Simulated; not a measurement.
# C₂H₃FS: inputs that go wrong

3 inputs were typed for C₂H₃FS. Each is run as it stands; the log then has to tell whether the result can be used.

Program: an electronic-structure code, Gaussian basis. Level of theory: the settings change from run to run. These are calculated values, not measurements.

## (1) The geometry

The structure was relaxed beforehand with PBE0-D4 in a triple-zeta def2 set.

7 atoms, charge 0, spin multiplicity 1.

Atoms are counted from 1 here; the program's logs count them from 0.

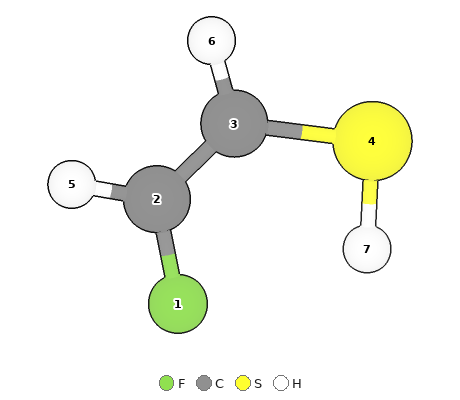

The geometry (fluorine green, carbon grey, sulfur yellow, hydrogen white); atoms are numbered from 1 in the order of the file.

## (2) Try 1

Input file in.yaml:

```yaml
crystal:
  periodic: [false, false, false]
  atoms:
    - {symbol: F, position_ang: [-0.912656, -1.129044, -1.022408]}
    - {symbol: C, position_ang: [-0.443730, -0.610624, 0.379154]}
    - {symbol: C, position_ang: [0.279836, 0.367633, 0.745507]}
    - {symbol: S, position_ang: [1.208803, 1.271045, -0.316181]}
    - {symbol: H, position_ang: [-1.224268, -1.139311, 0.875013]}
    - {symbol: H, position_ang: [0.362570, 0.415514, 1.310900]}
    - {symbol: H, position_ang: [0.695391, 0.611969, -1.554523]}
basis:
  gaussian: {orbitals: cc-pVTZ, nuclear_model: gaussian}
total_charge: -1
magnetization: {spin_polarized: true, initial_magnetization: 1}
hamiltonian: {xc: {name: B97}}
relax: {f_tol: 0.0001, max_steps: 3}
output: {forces: true}
```

Run with:

```bash
> dft run in.yaml --threads 2 --pin off --events-out ev --progress --plain --max-ram 4352MiB
```

Output:

```text
Functional definition: B97
  name "B97"
  cite "Becke, J. Chem. Phys. 107, 8554 (1997) doi:10.1063/1.475007"
  parameter cx = 0.1943
  parameter cx0 = 0.8094
  parameter cx1 = 0.5073
  parameter cx2 = 0.7481
  parameter css0 = 0.1737
  parameter css1 = 2.3487
  parameter css2 = -2.4868
  parameter cos0 = 0.9454
  parameter cos1 = 0.7471
  parameter cos2 = -4.5961
  exchange = spin_sum(e_x_unif_s*poly(b97_u_x, cx0, cx1, cx2)) + cx*exact_x
  correlation = spin_sum(e_c_pw_same_spin*poly(b97_u_same, css0, css1, css2))
      + integral(e_c_pw_opposite_spin*poly(b97_u_opposite, cos0, cos1, cos2))
938 factors; their error is unknown
mean field evaluation 1: about -15642.8696 eV, gradient 5.6e1 eV
mean field evaluation 2: about -15597.0602 eV, gradient 9.7e1 eV
mean field evaluation 4: about -15653.5760 eV, gradient 1.7e1 eV
mean field evaluation 8: about -15655.3900 eV, gradient 1.1e0 eV
mean field evaluation 16: about -15655.4063 eV, gradient 6.0e-3 eV
mean field evaluation 32: about -15654.6365 eV, gradient 7.2e0 eV
mean field -15655.40634321 eV, -575.3255714973 hartree, gradient 2.1e-5 eV, S^2 0.754079; 5 other end points of the search recorded, 0 dependent functions left out
the calculation of the forces begins
reference -15655.40637165 eV, -575.3255725426 hartree; 21, 20 occupied and 145, 146 virtual orbitals, 938 factors
relax step   1: F+E_penalty+E_count = -15655.40634321 eV  Δ(F+E_penalty+E_count) = +0.000e0 eV  max|allowed force component| = 1.017e2 eV/Å  Δτ_max = 0.0000 Å  (98 SCF iters, accepted)
these checks for a lower state are left out or cut short: starts, cluster_reference, orbital_swaps, neighbouring_geometries, increment
938 factors; their error is unknown
mean field -15669.68052544 eV, -575.8501380190 hartree, gradient 6.3e-6 eV, S^2 0.752343; 0 other end points of the search recorded, 0 dependent functions left out
the calculation of the forces begins
reference -15669.68055300 eV, -575.8501390320 hartree; 21, 20 occupied and 145, 146 virtual orbitals, 938 factors
relax step   2: F+E_penalty+E_count = -15669.68052544 eV  Δ(F+E_penalty+E_count) = -1.427e1 eV  max|allowed force component| = 9.240e0 eV/Å  Δτ_max = 0.1950 Å  (60 SCF iters, accepted)
these checks for a lower state are left out or cut short: starts, cluster_reference, orbital_swaps, neighbouring_geometries, increment
938 factors; their error is unknown
mean field -15671.10048971 eV, -575.9023207435 hartree, gradient 4.4e-5 eV, S^2 0.752911; 0 other end points of the search recorded, 0 dependent functions left out
the calculation of the forces begins
reference -15671.10051539 eV, -575.9023216872 hartree; 21, 20 occupied and 145, 146 virtual orbitals, 938 factors
relax step   3: F+E_penalty+E_count = -15671.10048971 eV  Δ(F+E_penalty+E_count) = -1.420e0 eV  max|allowed force component| = 4.860e0 eV/Å  Δτ_max = 0.1799 Å  (46 SCF iters, accepted)
Error: geometry relaxation did not converge after 3 steps: max|allowed force component| = 4.86e0 eV/Å (threshold 1.0e-4). Raise `relax.max_steps` over both its present limit and 3, loosen `relax.f_tol`, or start from a geometry closer to equilibrium. Where this run's directory can be resumed (`checkpoint.write`), a resume goes on for up to `relax.max_steps` more
```

Wall time 36 s (2 threads of Arm Neoverse V2, shared host); peak memory 0.48 GiB.

Diagnosis: The run did not converge. The relaxation is allowed too few steps for its threshold. The start was also shaken off the relaxed geometry, so there is far to go. It also asks for charge -1 and multiplicity 2, another species or state than the molecule above. To mend it, raise relax.max_steps, and set charge and spin to those of the species named.

## (3) Try 2

Input file in.yaml:

```yaml
crystal:
  periodic: [false, false, false]
  atoms:
    - {symbol: F, position_ang: [-0.475450, -1.003768, -1.143659]}
    - {symbol: C, position_ang: [-0.571106, -0.455226, 0.038565]}
    - {symbol: C, position_ang: [0.353104, 0.216387, 0.586062]}
    - {symbol: S, position_ang: [1.294988, 1.364180, -0.683858]}
    - {symbol: H, position_ang: [-1.116358, -1.177425, 0.913157]}
    - {symbol: H, position_ang: [0.195191, 0.649408, 1.664599]}
    - {symbol: H, position_ang: [0.955147, 0.723482, -1.597515]}
basis:
  gaussian: {orbitals: 6-31G, nuclear_model: gaussian}
total_charge: 4
hamiltonian: {xc: {name: B97M-V}, pseudopotentials: {relativity: scalar}}
```

Launched as before.

Output (excerpt; [...] marks lines left out):

```text
Functional definition: B97M-V
  name "B97M-V"
  cite "Mardirossian & Head-Gordon, J. Chem. Phys. 142, 074111 (2015) doi:10.1063/1.4907719"
  cite "Becke, J. Chem. Phys. 107, 8554 (1997) doi:10.1063/1.475007"
  cite "Vydrov & Van Voorhis, J. Chem. Phys. 133, 244103 (2010) doi:10.1063/1.3521275"
  # Of w^i u^j: cxij and so on, Table III.
[...]
  gx(w, u) = cx00 + cx01*u + cx02*u^2 + (cx10 + cx11*u)*w
  gss(w, u) = css00 + css02*u^2 + css10*w + (css32*w^3 + css42*w^4)*u^2
  gos(w, u) = cos00 + cos01*u + cos03*u^3 + cos10*w + cos32*w^3*u^2
[...]
      + integral(e_c_pw_mod_opposite_spin*gos(b97_w_opposite, b97_u_opposite)) + vv10(b, c)
565 factors; integrals over basis functions are off by at most 2.3e-4 eV
[...]
mean field -15609.03245338 eV, -573.6213624796 hartree, gradient 2.9e-5 eV, S^2 0.000000; 1 other end points of the search recorded, 0 dependent functions left out
reference -15609.03248442 eV, -573.6213636201 hartree; 18, 18 occupied and 28, 28 virtual orbitals, 565 factors
Total energy: -15609.03248442 eV, -573.6213636201 hartree
Relativity: scalar
```

It took 4.8 s on 2 threads of Arm Neoverse V2, shared host.

**Diagnosis.** It ended without an error, which proves nothing about the input. The charge is far from anything that the molecule holds. Its coordinates are also moved off the relaxed structure. It asks for charge +4; the species has 0. Its energy belongs to another ion. To mend it, type the charge that the molecule really has.

## (4) Try 3

Input file in.yaml:

```yaml
crystal:
  periodic: [false, false, false]
  atoms:
    - {symbol: F, position_ang: [-0.677363, -0.906720, -1.265347]}
    - {symbol: C, position_ang: [-0.617908, -0.547024, 0.113026]}
    - {symbol: C, position_ang: [0.339568, 0.380554, 0.709863]}
    - {symbol: S, position_ang: [1.038052, 1.417288, -0.636752]}
    - {symbol: H, position_ang: [-1.104109, -1.334936, 0.873922]}
    - {symbol: H, position_ang: [0.464495, 0.543453, 1.525476]}
    - {symbol: H, position_ang: [0.950286, 0.908565, -1.754667]}
basis:
  gaussian: {orbitals: def2-TZVPPP}
hamiltonian: {xc: {name: CAM-B3LYP}}
```

Launched as before.

Output:

```text
Error: <dir> can't be read: No such file or directory (os error 2)
```

Wall time 0.05 s (2 threads of Arm Neoverse V2, shared host).

What is wrong: The run ended at the input check. It says: «<dir> can't be read: No such file or directory (os error 2)» No basis of that name is known. Remedy: choose a basis that the program's library holds for every element. Its coordinates are also moved off the relaxed structure.

## (5) How the tries ended

```tsv
try	level	ended	cause	time
1	B97/cc-pVTZ	not converged	the relaxation is allowed too few steps for its threshold	36 s
2	B97M-V/6-31G	converged	the charge is far from anything that the molecule holds	4.8 s
3	CAM-B3LYP/def2-TZVPPP	refused	no basis of that name is known	0.05 s
```

1 not converged, 1 converged, 1 refused. A refusal costs next to no computing time. The dangerous case is the input that converges on a wrong geometry, charge, spin, basis or grid: often only a look at the input shows it.
